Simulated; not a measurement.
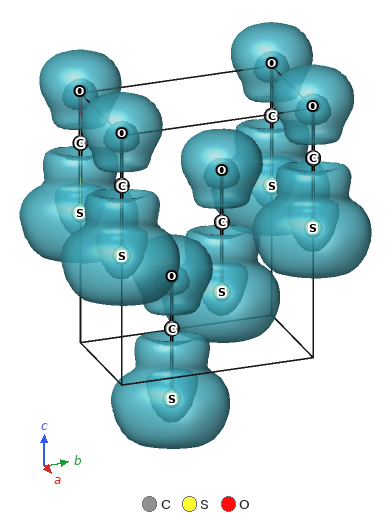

*CSO. Isosurface of the electron localisation function at 0.7 (cyan), seen at an oblique angle. Core shells and regions of very low density are left out. Sticks mark near contacts.*

Space group R3m; a structure from a database of computed crystals, not necessarily the ambient phase; computed pressure about 5 GPa in this cell.

Method: DFT PBE+D3(BJ), scalar-relativistic, plane waves, PAW.

In a PAW calculation such maps are meaningful between the atoms, not at the nuclei.

```
CELL_PARAMETERS angstrom
5.43051 0.00000 0.00000
-2.71525 4.70296 0.00000
0.00000 0.00000 5.53576
ATOMIC_POSITIONS crystal
C 0.66667 0.33333 0.13344
C 0.33333 0.66667 0.46677
C 0.00000 0.00000 0.80010
S 0.33333 0.66667 0.18564
S 0.00000 0.00000 0.51897
S 0.66667 0.33333 0.85230
O 0.00000 0.00000 0.01112
O 0.66667 0.33333 0.34446
O 0.33333 0.66667 0.67779
```

Describe the localisation domains.

The surface consists of three regions on O in which the atom's valence shell and bonds are merged and three regions on S in which the atom's valence shell and bonds are merged, counted in one cell of 9 atoms. Any copies at cell faces, edges or corners count once. Profiles from the grid: C–O (1.17 Å): the ELF peaks at about 0.85 between the atoms (inside overlapping PAW spheres, so only a guide) (a short, multiple covalent bond). C–S (1.56 Å): the ELF peaks at about 0.85 between the atoms (a covalent bond).

Does the calculation give a band gap?

It is gapped, with a Kohn–Sham gap of 4.0 eV on the k-point mesh, an upper bound to the gap of this method.

Timing: the PBE+D3(BJ) cell relaxation behind this (3 atoms in its input) took 4.2 s of wall time on 2 threads of Intel Xeon 6975P-C (Granite Rapids), with a peak memory of 0.38 GiB. Launch command: `dft run input.yaml --threads 2 --pin off --max-ram 5120MiB --backend cpu --events-out ev --progress --plain --runs-dir out`. The host was shared with other jobs. The program was a development build.
